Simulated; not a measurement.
# Single-point calculation of Al (charge +4)

- system: Al (4 atoms in the cell, total charge +4)
- method: DFT, PBE, dispersion d3bj, plane waves, PAW, no spin polarisation

The structure derives from a Materials Project entry. Some settings of this run were made unusual or wrong on purpose. Figures and captions count atoms from 1; the log counts them from 0 in places.

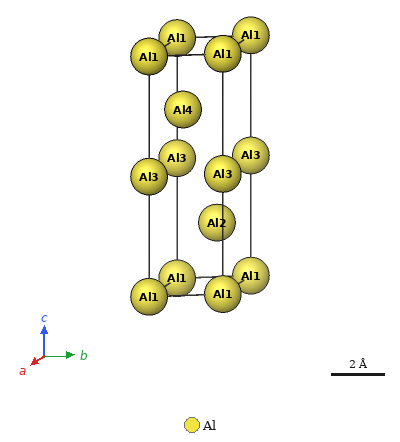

**Figure 1.** The structure as given in the input (spheres-only view of the cell of the calculation, seen slightly off an axis; atoms are numbered from 1 in the order of the input).

The input:
```yaml
crystal:
  lattice:
    - [2.8147782361, 0.0, 0.0]
    - [-1.4073891181, 2.4376694585, 0.0]
    - [0.0, 0.0, 9.4266321598]
  atoms:
    - { symbol: Al, position: [0.0, 0.0, 0.0] }
    - { symbol: Al, position: [0.3333333333, 0.6666666667, 0.25] }
    - { symbol: Al, position: [0.0, 0.0, 0.5] }
    - { symbol: Al, position: [0.6666666667, 0.3333333333, 0.75] }
basis:
  ecutwfc: 420
kpoints:
  mp_grid: { grid: [21, 21, 6] }
hamiltonian:
  xc: pbe
  dispersion: d3bj
scf:
  occupations: { method: gaussian, width: 0.1 }
  max_iter: 50
output:
  forces: true
  eigenvalues: true
  stress: true
total_charge: 4
```

Run on 1 thread of Arm Neoverse V2, 256 GiB of memory available, shared host.

Launched with:
```bash
dft run input.yaml --threads 1 --pin off --max-ram 2560MiB --backend cpu --events-out ev --progress --plain --runs-dir out
```

Output:
```
Engine: dft, aarch64-unknown-linux-gnu
Pseudopotentials: kind: paw
Pseudopotential: Al, paw, valence charge 3, recommended cutoff 420 eV (normal), Al.paw
Functional definition: PBE
  parameter kappa = 0.804
  parameter beta = 0.06672455060314922
  exchange = pbe_x(kappa = kappa, mu = beta*pi^2/3)
  correlation = pbe_c(beta = beta)
Crystal: 4 atoms, lattice volume = 64.681 Å³
Basis set: ecut = 420 eV, 1267 PW (Γ), exchange–correlation on 40×40×128 points (8 copies of the dense FFT grid, shifted against one another)
Bands: 8, of which v1, the nominal top of the filled ones, is band 4 counted from 1 (3 counted from 0)
Symmetry: 24 space group operations
Space group: P63/mmc (ITA 194), of the structure as read, at distance tolerance 4.0e-5 Å
k-points: 192 of 2646
Non-local potential: Al, projectors of the file, l = 0: 2, l = 1: 2, l = 2: 1
PAW form: soft (Blöchl's): semilocal exchange-correlation on the pseudo side does not see the compensation charge
PAW one-centre angular grid: Al, 110 points (default); XC on 64 Gauss nodes
Initial density: superposition of atomic densities (neutral atoms scaled as one to the charged cell's electrons: chi_scale 0, normalization atom), corrected by the library's trained network
Initial wavefunctions: pseudopotential atomic-orbital guess
Functional: x = pbe(κ = 0.804, μ = 0.2195149727645171), c = pbe(β = 0.06672455060314922)
SCF iter   1: F=—  HF=-2180.684006 eV  |F-HF|=—  |Δ(HF+E_count)|=         —  Δρ=3.96e-3  dr2=1.04e-2  ethr=1.77e-3  ⟨swp⟩=6.0  Hψ=12990  notcnv=0
preconditioner: auto → none  [metal: Δε(μ)=0.019 eV  Ē_g=6.521 eV  σ=0.100 eV  W_gap=0.11  n_scr=4 (ndim 8)  ℏωp=13.1 eV  f_vac=0.000  D(μ)=1.61/eV (n_scr^D=6)  sad-step TF]
SCF iter   2: F=—  HF=-2180.606074 eV  |F-HF|=—  |Δ(HF+E_count)|=   7.79e-2  Δρ=2.57e-3  dr2=4.54e-3  ethr=1.29e-4  ⟨swp⟩=2.6  Hψ=4446  notcnv=0  defer=17
SCF iter   3: F=—  HF=-2180.578352 eV  |F-HF|=—  |Δ(HF+E_count)|=   2.77e-2  Δρ=3.03e-4  dr2=7.35e-5  ethr=5.68e-5  ⟨swp⟩=2.1  Hψ=2999  notcnv=0  defer=17
SCF iter   4: F=—  HF=-2180.578469 eV  |F-HF|=—  |Δ(HF+E_count)|=   1.16e-4  Δρ=9.54e-5  dr2=2.82e-5  ethr=9.19e-7  ⟨swp⟩=2.2  Hψ=2159  notcnv=0  defer=17
iter 5 did not close the SCF: its close was put off for the readings that it lacked (scf_convergence_deferred on its scf_iter line)
SCF iter   5: F=-2180.578460 eV  HF=-2180.578460 eV  |F-HF|=5.23e-9  |Δ(HF+E_count)|=   8.54e-6  Δρ=9.13e-6  dr2=5.43e-8  ethr=3.53e-7  ⟨swp⟩=2.0  Hψ=2026  notcnv=0  defer=17
SCF iter   6: F=-2180.578460 eV  HF=-2180.578460 eV  |F-HF|=1.95e-9  |Δ(HF+E_count)|=   1.60e-8  Δρ=2.71e-6  dr2=4.11e-9  ethr=6.79e-10  ⟨swp⟩=2.4  Hψ=5450  notcnv=0
SCF 1 converged in 6 iterations: F = -2180.578460 eV  dr2 = 4.11e-9
  greatest PAW one-centre occupation: 0.355 electrons in one spin orbital (limit 2), on the Al atom at site 3 (counted from 0), in its partial waves of l = 0
SCF converged after 6 iterations
Free energy (F): -2180.578460 eV
Harris-Foulkes:  -2180.578460 eV  (|F-HF|=1.95e-9)
Internal energy: -2180.570613 eV  (E = F + TS)
E sigma→0 (E₀):  -2180.574537 eV
Entropy (-TS):   -0.007847 eV (-1.962 meV/atom)
Fermi energy:    6.461416 eV
--- Per-component energies (eV) ---
  E_band       = 24.745231
  E_kinetic    = 47.344607
  E_local      = 26.999600  (includes V_loc(G=0)·N_el)
  E_nonlocal   = 29.798406
  E_hartree    = 0.186720
  E_xc         = -123.050079
  E_vxc        = -69.549353  (∫ρ·V_xc dr)
  E_paw        = -1864.460908  (= ΣΔE_a)
  E_vpaw       = -10.221465  (= ΣTr[D̂ρ^β])
  E_aug_tail   = -0.000005  (compensation charges beyond the density's cutoff)
  E_ewald      = -296.014786
  E_disp       = -1.374169  (pairwise vdW)
  E_smearing   = -0.007847  (= −TS)
  E_closure    = -0.000000  (closes the sum)
  E_deformation_potential = 61.633661  (in the stress; not in F)
  Σ components = -2180.578460   (vs F -2180.578460, Δ=0.00e0)
--- Forces (eV/Å), atoms counted from 1 ---
  atom   1  Al     0.00000000     0.00000000     0.00000000
  atom   2  Al     0.00000000     0.00000000     0.00000000
  atom   3  Al    -0.00000000     0.00000000    -0.00000000
  atom   4  Al    -0.00000000    -0.00000000     0.00000000
  max |Σ_I F_I| component: 9.25e-18 eV/Å
--- Stress (GPa, compression-positive) ---
       54.975809       0.000000       0.000000
       -0.000000      54.975809       0.000000
        0.000000       0.000000      51.552365
  P = ⅓ Tr σ = 53.8347 GPa (538.347 kbar)
--- Band table (eV; the first three rows and the last of 192) ---
  k-point 0: bands = ["-2.0844", "-0.4455", "-0.4374", "4.3672", "4.4086", "12.1275", "12.1347", "20.2570"]
  k-point 1: bands = ["-2.0386", "-0.9416", "0.1475", "3.3709", "5.4861", "10.6566", "13.6697", "20.1212"]
  k-point 2: bands = ["-1.9010", "-1.3520", "0.8245", "2.4375", "6.6641", "9.2519", "15.2645", "18.5488"]
  k-point 191: bands = ["6.1672", "6.1672", "6.2909", "6.2909", "6.3615", "6.3615", "8.9326", "8.9326"]
```

Outcome:

| quantity | value |
| --- | --- |
| outcome | converged |
| space group (tolerance 0.01 Å) | P6₃/mmc (194) |
| electrons treated | 8 |
| free energy | −2180.5785 eV |
| Fermi energy | 6.461 eV |
| gap on the k-point mesh | none (metallic) |
| pressure | 53.83 GPa |
| largest force (length of the vector) | under 0.001 eV/Å |
| wall time | 6.2 s |
| peak memory | 0.37 GiB |

Diagnosis:

A setting was made wrong on purpose: a charge that the system can't hold (`total_charge`). The cell cannot bind or give up so many electrons; the background charge dominates. The program still converged, but the numbers can't be taken as results for the intended system.
